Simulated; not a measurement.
# Glassy 56SnO2-44SiO2 (mol %) (855 atoms): geometry optimisation

Aim: bring glassy 56SnO2-44SiO2 (mol %) (855 atoms) to a nearby minimum of the energy and see what moves.

Program: an electronic-structure code. Level of theory: Kohn-Sham DFT, PBE, PAW (set soft_1), plane waves. Results are calculated unless marked as measured.

## Step 1: The structure

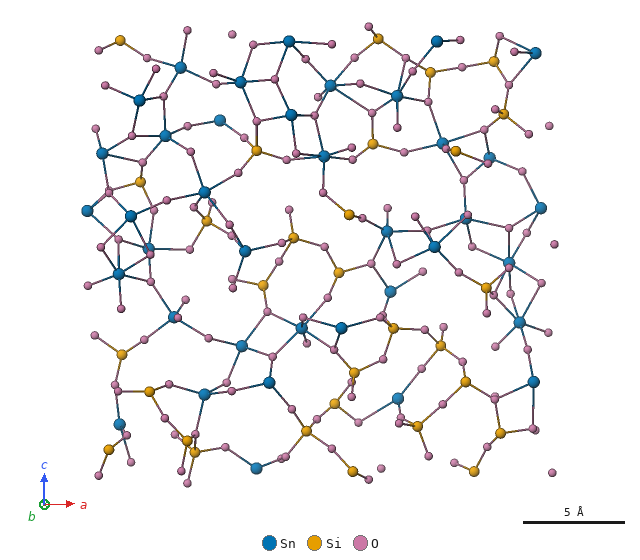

The cell as given, in part (tin blue, silicon orange, oxygen pink). Drawn is a slice 5 Å thick, seen along the normal of the ac plane. Bonds to atoms that aren't drawn are left out.

The cell holds 855 atoms: 160 Sn, 125 Si and 570 O. Its edges and angles: a = 22.679 Å, b = 22.679 Å, c = 22.679 Å, α = 90.0°, β = 90.0°, γ = 90.0°. 855 atoms (160 Sn, 125 Si, 570 O) placed at random at 4.29 g/cm³, melted at 4000 K for 10 ps at fixed volume with the Morse and Coulomb pair potential with partial charges (Pedone, Malavasi, Menziani, Cormack and Segre, J. Phys. Chem. B 110, 11780 (2006)). Quenched from 1800 K to 300 K at 500 K/ps and fixed volume, held 10 ps at zero pressure, then minimised at fixed cell.

Limits known from the start: The quench rate of 500 K/ps is orders of magnitude faster than experiment, which tends to freeze in extra defects. The network of bonds at the start is that of the classical potential that made the cell. The Brillouin zone is sampled at Γ only, in a cell whose shortest periodic width is 23 Å.

## Step 2: Single point at the start

A single point comes first, to see the forces before anything moves.

Contents of input.yaml:

```yaml
crystal:
  lattice:
    - [22.67873, 0.0, 0.0]
    - [0.0, 22.67873, 0.0]
    - [0.0, 0.0, 22.67873]
  atoms:
    - { symbol: Sn, position: [0.12407, 0.13207, 0.91638] }
    - { symbol: Sn, position: [0.5088, 0.74701, 0.5681] }
    - { symbol: Sn, position: [0.32904, 0.11182, 0.97383] }
    - { symbol: Sn, position: [0.7498, 0.40785, 0.97365] }
    - { symbol: Sn, position: [0.97513, 0.05828, 0.39324] }
    - { symbol: Sn, position: [0.12942, 0.08276, 0.37707] }
    - { symbol: Sn, position: [0.42604, 0.01739, 0.46008] }
    - { symbol: Sn, position: [0.52307, 0.52309, 0.86723] }
    - { symbol: Sn, position: [0.50525, 0.67788, 0.87098] }
    - { symbol: Sn, position: [0.49086, 0.79315, 0.9844] }
    - { symbol: Sn, position: [0.8232, 0.86543, 0.88364] }
    - { symbol: Sn, position: [0.49534, 0.91021, 0.53889] }
    - { symbol: Sn, position: [0.11102, 0.37237, 0.3499] }
    - { symbol: Sn, position: [0.86735, 0.90157, 0.74476] }
    - { symbol: Sn, position: [0.06233, 0.82979, 0.26446] }
    - { symbol: Sn, position: [0.23948, 0.43618, 0.64121] }
    - { symbol: Sn, position: [0.3986, 0.84992, 0.62664] }
    - { symbol: Sn, position: [0.40976, 0.33003, 0.36997] }
    - { symbol: Sn, position: [0.80558, 0.18917, 0.2599] }
    - { symbol: Sn, position: [0.84597, 0.19322, 0.87125] }
    - { symbol: Sn, position: [0.2608, 0.37754, 0.38796] }
    - { symbol: Sn, position: [0.94524, 0.14704, 0.76177] }
    - { symbol: Sn, position: [0.1777, 0.51669, 0.35882] }
    - { symbol: Sn, position: [0.6451, 0.76715, 0.65249] }
    - { symbol: Sn, position: [0.01904, 0.51228, 0.72153] }
    - { symbol: Sn, position: [0.42822, 0.0631, 0.33012] }
    - { symbol: Sn, position: [0.66123, 0.60933, 0.40421] }
    - { symbol: Sn, position: [0.93866, 0.69731, 0.56131] }
    - { symbol: Sn, position: [0.65103, 0.18735, 0.08259] }
    - { symbol: Sn, position: [0.90522, 0.09529, 0.26674] }
    - { symbol: Sn, position: [0.74472, 0.41115, 0.51994] }
    - { symbol: Sn, position: [0.32858, 0.54036, 0.29198] }
    [... 817 atom lines left out ...]
    - { symbol: O, position: [0.64788, 0.94935, 0.66983] }
    - { symbol: O, position: [0.63103, 0.89458, 0.94784] }
    - { symbol: O, position: [0.58183, 0.05241, 0.42328] }
    - { symbol: O, position: [0.83982, 0.09406, 0.53808] }
    - { symbol: O, position: [0.95001, 0.7601, 0.99498] }
    - { symbol: O, position: [0.87513, 0.29053, 0.75718] }
kpoints:
  mp_grid: { grid: [1, 1, 1] }
hamiltonian:
  xc: pbe
  pseudopotentials: { kind: paw, paw: { folder: soft_1 } }
scf:
  occupations: { method: fixed }
output:
  forces: true
```

Run with:

```
dft run input.yaml --threads 32 --pin off --max-ram 92160MiB --backend cuda --events-out ev --progress --plain --runs-dir out --max-vram 78GiB
```

Numbers of over 12 decimals in the logs are rounded to 6 here.

Output:

```text
Engine: dft, aarch64-unknown-linux-gnu
Pseudopotentials: kind: paw
Pseudopotential: Sn, paw, valence charge 14, recommended cutoff 420 eV (normal), soft_1/Sn.paw
Pseudopotential: Si, paw, valence charge 4, recommended cutoff 420 eV (normal), soft_1/Si.paw
Pseudopotential: O, paw, valence charge 6, recommended cutoff 420 eV (normal), soft_1/O.paw
[... 5 lines on functional and potentials left out ...]
device memory: the entry about to start is reckoned to put 77.5 GiB on a device that reports 106.9 GiB free (of which the cap on the GPU budget leaves the run 78.0 GiB)
GPU FFT provider: cuFFT
GPU libraries: cuBLAS 13.8.1, cuFFT 12.4.0, cuSOLVER 12.3.2
GPU matrix products: emulated (plane waves: as basis.precision tells), large ones in fixed point in workspaces of 1.00 GiB
Crystal: 855 atoms, lattice volume = 11664.233 Å³
Basis set: ecut = 420 eV, 228007 PW (Γ), exchange–correlation on 320×320×320 points (8 copies of the dense FFT grid, shifted against one another)
Bands: 3935, of which v1, the nominal top of the filled ones, is band 3080 counted from 1 (3079 counted from 0)
Symmetry: 1 space group operations
Space group: P1 (ITA 1), of the structure as read, at distance tolerance 2.3e-4 Å
k-points: 1
[... 7 lines on functional and potentials left out ...]
Initial density: superposition of atomic densities (chi_scale 0.1, normalization cell, long waves 54 % of neutral atoms (reshape's long-wave potential 1.54 eV rms, cloud 2.05 Å wide))
Initial wavefunctions: pseudopotential atomic-orbital guess
GPU buffer pool allocated for 4096000 grid points (all kernels)
GPU transforms: local potential and band sums: pruned to the plane-wave sphere, on 150×150×150
GPU projectors: by the tables: the GPU's memory has no room for the FFT box's points about the atoms
Functional: x = pbe(κ = 0.804, μ = 0.219515), c = pbe(β = 0.066725)
SCF iter   1: F=—  HF=-1367277.462101 eV  |F-HF|=—  |Δ(HF+E_count)|=         —  Δρ=9.80e-2  dr2=1.05e3  ethr=3.10e-3  ⟨swp⟩=4.0  Hψ=17436  notcnv=0  defer=851
preconditioner: auto → Resta (q_TF=auto, 2.453 Å⁻¹)  ε∞=3.0  [insulator: Δε(μ)=0.961 eV  Ē_g=19.106 eV  n_scr=2944 (ndim 8)  ℏωp=27.0 eV  f_vac=0.074  ε∞_Penn≈3.0]
SCF iter   2: F=—  HF=-1367011.815177 eV  |F-HF|=—  |Δ(HF+E_count)|=    2.66e2  Δρ=4.00e-2  dr2=1.06e2  ethr=3.10e-3  ⟨swp⟩=3.0  Hψ=7194  notcnv=0  defer=851
SCF iter   3: F=—  HF=-1366996.353231 eV  |F-HF|=—  |Δ(HF+E_count)|=    1.55e1  Δρ=1.69e-2  dr2=2.78e1  ethr=1.72e-3  ⟨swp⟩=4.0  Hψ=6173  notcnv=0  defer=851
SCF iter   4: F=—  HF=-1366995.379466 eV  |F-HF|=—  |Δ(HF+E_count)|=   9.74e-1  Δρ=6.09e-3  dr2=3.69e0  ethr=4.51e-4  ⟨swp⟩=3.0  Hψ=5868  notcnv=0  defer=851
SCF iter   5: F=—  HF=-1366995.320182 eV  |F-HF|=—  |Δ(HF+E_count)|=   5.93e-2  Δρ=2.36e-3  dr2=6.00e-1  ethr=6.00e-5  ⟨swp⟩=3.0  Hψ=4952  notcnv=0  defer=853
SCF iter   6: F=—  HF=-1366995.501643 eV  |F-HF|=—  |Δ(HF+E_count)|=   1.81e-1  Δρ=9.38e-4  dr2=1.02e-1  ethr=9.74e-6  ⟨swp⟩=3.0  Hψ=5892  notcnv=0  defer=853
SCF iter   7: F=—  HF=-1366995.590424 eV  |F-HF|=—  |Δ(HF+E_count)|=   8.88e-2  Δρ=4.89e-4  dr2=2.75e-2  ethr=1.66e-6  ⟨swp⟩=3.0  Hψ=6624  notcnv=0  defer=853
SCF iter   8: F=—  HF=-1366995.620462 eV  |F-HF|=—  |Δ(HF+E_count)|=   3.00e-2  Δρ=1.64e-4  dr2=3.09e-3  ethr=4.47e-7  ⟨swp⟩=3.0  Hψ=6587  notcnv=0  defer=853
SCF iter   9: F=—  HF=-1366995.590090 eV  |F-HF|=—  |Δ(HF+E_count)|=   3.04e-2  Δρ=7.37e-5  dr2=6.07e-4  ethr=5.02e-8  ⟨swp⟩=3.0  Hψ=6550  notcnv=0  defer=848
SCF iter  10: F=—  HF=-1366995.605433 eV  |F-HF|=—  |Δ(HF+E_count)|=   1.53e-2  Δρ=3.29e-5  dr2=1.22e-4  ethr=9.85e-9  ⟨swp⟩=3.0  Hψ=5871  notcnv=0  defer=849
SCF iter  11: F=—  HF=-1366995.605519 eV  |F-HF|=—  |Δ(HF+E_count)|=   8.55e-5  Δρ=1.73e-5  dr2=3.35e-5  ethr=1.98e-9  ⟨swp⟩=3.0  Hψ=7104  notcnv=0  defer=849
SCF iter  12: F=—  HF=-1366995.605532 eV  |F-HF|=—  |Δ(HF+E_count)|=   1.35e-5  Δρ=5.40e-6  dr2=3.48e-6  ethr=5.44e-10  ⟨swp⟩=3.0  Hψ=4929  notcnv=0  defer=849
SCF iter  13: F=—  HF=-1366995.605536 eV  |F-HF|=—  |Δ(HF+E_count)|=   3.72e-6  Δρ=3.15e-6  dr2=1.07e-6  ethr=1.62e-11  ⟨swp⟩=4.0  Hψ=10174  notcnv=0
SCF iter  14: F=-1366995.605537 eV  HF=-1366995.605537 eV  |F-HF|=4.31e-8  |Δ(HF+E_count)|=   6.00e-7  Δρ=1.35e-6  dr2=1.99e-7  ethr=1.62e-11  ⟨swp⟩=4.0  Hψ=8768  notcnv=0
SCF 1 converged in 14 iterations: F = -1366995.605537 eV  dr2 = 1.99e-7
  greatest PAW one-centre occupation: 0.997 electrons in one spin orbital (limit 2), on the Sn atom at site 18 (counted from 0), in its partial waves of l = 2
SCF converged after 14 iterations
Free energy (F): -1366995.605537 eV
Harris-Foulkes:  -1366995.605537 eV  (|F-HF|=4.31e-8)
Internal energy: -1366995.605537 eV  (E = F + TS)
E sigma→0 (E₀):  -1366995.605537 eV
Fermi energy:    6.280446 eV
--- Per-component energies (eV) ---
  E_band       = -31024.985904
  E_kinetic    = 129962.639318
  E_local      = -520946.755937  (includes V_loc(G=0)·N_el)
  E_nonlocal   = 56019.044810
  E_hartree    = 226472.749128
  E_xc         = -67930.316731
  E_vxc        = -70853.591625  (∫ρ·V_xc dr)
  E_paw        = -856947.898512  (= ΣΔE_a)
  E_vpaw       = -78152.277050  (= ΣTr[D̂ρ^β])
  E_aug_tail   = 0.500882  (compensation charges beyond the density's cutoff)
  E_ewald      = -333625.568494
  E_smearing   = -0.000000  (= −TS)
  E_closure    = 0.000000  (closes the sum)
  Σ components = -1366995.605537   (vs F -1366995.605537, Δ=0.00e0)
--- Forces (eV/Å), atoms counted from 1 ---
[... 855 lines of forces left out ...]
  max |Σ_I F_I| component: 5.61e-5 eV/Å
```

Wall time 22 s (1 × NVIDIA GB200 with 32 threads of Arm Neoverse V2, shared host); peak memory 2.6 GiB; 34 s of CPU time.

Reading the cycles: dr2 is the Hartree energy of the density residual (eV), the measure of convergence; HF is the Harris–Foulkes estimate of the energy, which meets the free energy F at convergence.

That memory is the host's; the program planned up to 77.5 GiB on the GPU. Forces of this run were stored rounded, and per-atom blocks of the log weren't kept.

The run gave:

| Property | Result |
| --- | --- |
| free energy | -1366995.6055 eV |
| free energy per atom | -1598.8253 eV/atom |
| SCF cycles | 14 |
| r.m.s. force component | 0.715 eV/Å |
| longest force | 3.213 eV/Å |
| Fermi energy | 6.28 eV |

The r.m.s. force component of 0.72 eV/Å sets the starting point.

Neighbours are counted within 2.68 Å (O-Sn), 2.12 Å (O-Si).

Length of the force by element and coordination:

```csv
element,coordination,atoms,mean length of the force (eV/Å),spread,least,most
O,all,570,1.10,0.485,0.0801,2.70
O,2,354,1.26,0.491,0.149,2.70
O,3,215,0.850,0.350,0.0801,1.99
O,4,1,0.321,0,0.321,0.321
Si,all,125,1.41,0.592,0.138,3.21
Sn,all,160,1.03,0.396,0.175,2.34
Sn,4,11,0.874,0.327,0.352,1.60
Sn,5,82,0.978,0.401,0.175,1.93
Sn,6,66,1.12,0.380,0.379,2.34
Sn,7,1,0.758,0,0.758,0.758
```

## Step 3: Relaxation

With the cell held, the atoms are moved downhill towards a nearby minimum.

Edit input.yaml of step 2 so:

```diff
@@ -16 +16,4 @@
   forces: true
+relax:
+  f_tol: 0.05
+  max_steps: 120
```

Output:

```text
The last accepted step is kept in <dir> (removed where the run ends without a failure and the disk answers)
Engine: dft, aarch64-unknown-linux-gnu
Pseudopotentials: kind: paw
Pseudopotential: Sn, paw, valence charge 14, recommended cutoff 420 eV (normal), soft_1/Sn.paw
Pseudopotential: Si, paw, valence charge 4, recommended cutoff 420 eV (normal), soft_1/Si.paw
Pseudopotential: O, paw, valence charge 6, recommended cutoff 420 eV (normal), soft_1/O.paw
Functional definition: PBE
  parameter kappa = 0.804
  parameter beta = 0.066725
  exchange = pbe_x(kappa = kappa, mu = beta*pi^2/3)
  correlation = pbe_c(beta = beta)
[...]
Crystal: 855 atoms, lattice volume = 11664.233 Å³
Basis set: ecut = 420 eV, 228007 PW (Γ), exchange–correlation on 320×320×320 points (8 copies of the dense FFT grid, shifted against one another)
Bands: 3935, of which v1, the nominal top of the filled ones, is band 3080 counted from 1 (3079 counted from 0)
Symmetry: 1 space group operations
Space group: P1 (ITA 1), of the structure as read, at distance tolerance 2.3e-4 Å
k-points: 1
Non-local potential: Sn, projectors of the file, l = 0: 2, l = 1: 2, l = 2: 2, l = 3: 1
Non-local potential: Si, projectors of the file, l = 0: 2, l = 1: 2, l = 2: 1
Non-local potential: O, projectors of the file, l = 0: 2, l = 1: 2, l = 2: 1
PAW form: soft (Blöchl's): semilocal exchange-correlation on the pseudo side does not see the compensation charge
PAW one-centre angular grid: Sn, 590 points (default); XC on 64 Gauss nodes
PAW one-centre angular grid: Si, 110 points (default); XC on 64 Gauss nodes
PAW one-centre angular grid: O, 110 points (default); XC on 64 Gauss nodes
Initial density: superposition of atomic densities (chi_scale 0.1, normalization cell, long waves 54 % of neutral atoms (reshape's long-wave potential 1.54 eV rms, cloud 2.05 Å wide))
Initial wavefunctions: pseudopotential atomic-orbital guess
[...]
Functional: x = pbe(κ = 0.804, μ = 0.219515), c = pbe(β = 0.066725)
SCF iter   1: F=—  HF=-1367277.462123 eV  |F-HF|=—  |Δ(HF+E_count)|=         —  Δρ=9.80e-2  dr2=1.05e3  ethr=3.10e-3  ⟨swp⟩=4.0  Hψ=17436  notcnv=0  defer=851
preconditioner: auto → Resta (q_TF=auto, 2.453 Å⁻¹)  ε∞=3.0  [insulator: Δε(μ)=0.961 eV  Ē_g=19.106 eV  n_scr=2944 (ndim 8)  ℏωp=27.0 eV  f_vac=0.074  ε∞_Penn≈3.0]
SCF iter   2: F=—  HF=-1367011.815288 eV  |F-HF|=—  |Δ(HF+E_count)|=    2.66e2  Δρ=4.00e-2  dr2=1.06e2  ethr=3.10e-3  ⟨swp⟩=3.0  Hψ=7194  notcnv=0  defer=851
[...]
SCF iter  11: F=-1366995.605519 eV  HF=-1366995.605519 eV  |F-HF|=1.68e-7  |Δ(HF+E_count)|=   8.53e-5  Δρ=1.73e-5  dr2=3.34e-5  ethr=1.01e-9  ⟨swp⟩=2.0  Hψ=11966  notcnv=0
SCF 1 converged in 11 iterations: F = -1366995.605519 eV  dr2 = 3.34e-5
[... from here on, the SCF cycles and remarks between the steps are left out, and one step in 5 is shown ...]
relax step   1: F+E_penalty+E_count = -1366995.60551881 eV  Δ(F+E_penalty+E_count) = +0.000e0 eV  max|allowed force component| = 2.591e0 eV/Å  Δτ_max = 0.0000 Å  (11 SCF iters, dr2 threshold 6.25e-5 eV, accepted)
relax step   2: F+E_penalty+E_count = -1367017.93817473 eV  Δ(F+E_penalty+E_count) = -2.233e1 eV  max|allowed force component| = 1.797e0 eV/Å  Δτ_max = 0.1937 Å  (9 SCF iters, dr2 threshold 1.00e-4 eV, accepted)
relax step   5: F+E_penalty+E_count = -1367033.84588342 eV  Δ(F+E_penalty+E_count) = -1.897e0 eV  max|allowed force component| = 5.665e-1 eV/Å  Δτ_max = 0.2000 Å  (8 SCF iters, dr2 threshold 1.00e-4 eV, accepted)
relax step  10: F+E_penalty+E_count = -1367035.09631200 eV  Δ(F+E_penalty+E_count) = -1.051e-1 eV  max|allowed force component| = 2.446e-1 eV/Å  Δτ_max = 0.0769 Å  (6 SCF iters, dr2 threshold 1.00e-4 eV, accepted)
relax step  15: F+E_penalty+E_count = -1367035.01538524 eV  Δ(F+E_penalty+E_count) = +2.720e-1 eV  max|allowed force component| = 6.200e-1 eV/Å  Δτ_max = 0.2000 Å  (9 SCF iters, dr2 threshold 9.92e-6 eV, rejected (line search))
relax step  20: F+E_penalty+E_count = -1367035.40095748 eV  Δ(F+E_penalty+E_count) = -1.189e-2 eV  max|allowed force component| = 6.024e-2 eV/Å  Δτ_max = 0.0281 Å  (10 SCF iters, accepted)
relax step  25: F+E_penalty+E_count = -1367035.45479973 eV  Δ(F+E_penalty+E_count) = -8.721e-3 eV  max|allowed force component| = 1.261e-1 eV/Å  Δτ_max = 0.0511 Å  (7 SCF iters, dr2 threshold 5.52e-6 eV, accepted)
[...]
Step cancelled. What follows is not a result of the run: it is the report of the last solve that finished, which converged after 7 SCF iterations.
Free energy (F): -1367035.454800 eV
Harris-Foulkes:  -1367035.454801 eV  (|F-HF|=1.02e-6)
Internal energy: -1367035.454800 eV  (E = F + TS)
E sigma→0 (E₀):  -1367035.454800 eV
Fermi energy:    5.701076 eV
--- Per-component energies (eV) ---
  E_band       = -30580.121354
  E_kinetic    = 129340.369779
  E_local      = -508286.056139  (includes V_loc(G=0)·N_el)
  E_nonlocal   = 55812.488059
  E_hartree    = 220580.224867
  E_xc         = -67834.759197
  E_vxc        = -70724.926651  (∫ρ·V_xc dr)
  E_paw        = -856726.084547  (= ΣΔE_a)
  E_vpaw       = -77882.873593  (= ΣTr[D̂ρ^β])
  E_aug_tail   = 0.499070  (compensation charges beyond the density's cutoff)
  E_ewald      = -339922.136692
  E_smearing   = -0.000000  (= −TS)
  E_closure    = -0.000000  (closes the sum)
  Σ components = -1367035.454800   (vs F -1367035.454800, Δ=0.00e0)
--- Forces (eV/Å), atoms counted from 1 ---
[... 855 lines of forces left out ...]
  max |Σ_I F_I| component: 2.63e-4 eV/Å
End of that report.
this run last wrote the structure of step 25 to <dir>
Error: SIGINT received: cancelled by the caller after 5 completed SCF iterations
```

Run time: 8.7 min. Hardware: 1 × NVIDIA GB200 with 32 threads; peak memory 3 GiB.

That memory is the host's.

The walk was cut short by its limit. What follows describes the steps that were made.

The steps of the relaxation (22 of 25):

```csv
step,energy less that of the first step (eV),largest force component (eV/Å)
1,0.0000,2.5912
2,-22.3327,1.7970
3,-32.1986,0.9374
4,-36.3436,0.6622
6,-38.9040,0.2142
7,-39.3000,0.2327
8,-39.3524,0.7668
9,-39.3857,0.8293
10,-39.4908,0.2446
11,-39.4141,0.6686
12,-39.6094,0.0731
14,-39.6818,0.1192
15,-39.4099,0.6200
16,-39.7497,0.1046
17,-39.7518,0.1970
18,-39.7739,0.0949
19,-39.7835,0.0716
20,-39.7954,0.0602
22,-39.8185,0.0727
23,-39.8310,0.0622
24,-39.8406,0.0869
25,-39.8493,0.1261
```

Relaxation steps 11, 15 were tried and not accepted.

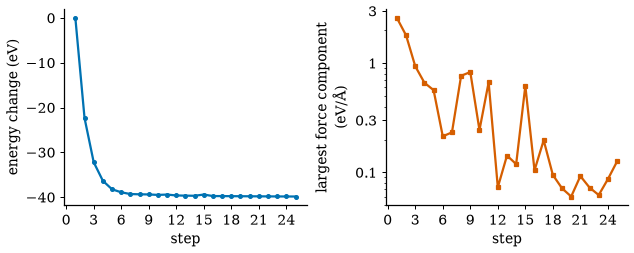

Energy and largest force along the relaxation.

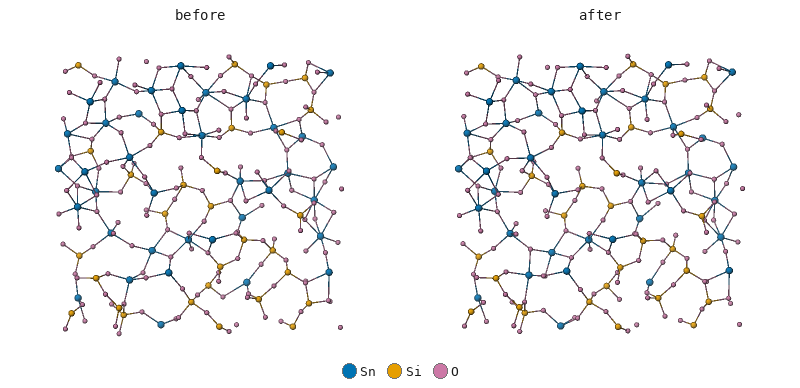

Before and after, at one scale. Drawn is a slice 5 Å thick, seen along the normal of the ac plane. Bonds to atoms that aren't drawn are left out.

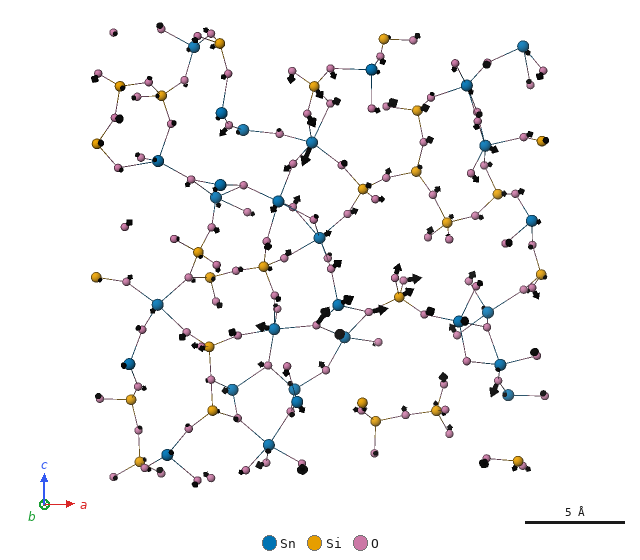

Displacements in the relaxation, exaggerated; the longest in the cell stands for 0.94 Å. Drawn is a slice 4 Å thick, seen along the normal of the ac plane. Bonds to atoms that aren't drawn are left out.

The atoms that moved most (Å):

```csv
atom,dx,dy,dz,length
O625,0.454,0.627,0.528,0.937
O730,-0.235,0.635,-0.494,0.838
Sn53,-0.271,0.143,-0.690,0.755
O585,-0.020,0.741,-0.007,0.742
O550,-0.544,0.290,0.400,0.735
O668,-0.531,-0.330,-0.288,0.688
Sn123,0.055,-0.613,0.168,0.638
O370,-0.313,0.266,0.482,0.633
```

The relaxation changed the energy by -46.6 meV/atom, and atoms moved by 0.25 Å r.m.s., 0.94 Å at most.

(Continued in part 2 of 2.)

[Logs are printed without paths, hosts, clocks, repeated set-up lines and the standing remarks that a program may print on its own settings, such as how far it seeks lower states.]

[Hosts, paths, dates, database ids (printed as entryN), source tags and the programs' standing remarks are cut or masked in the printed files.]
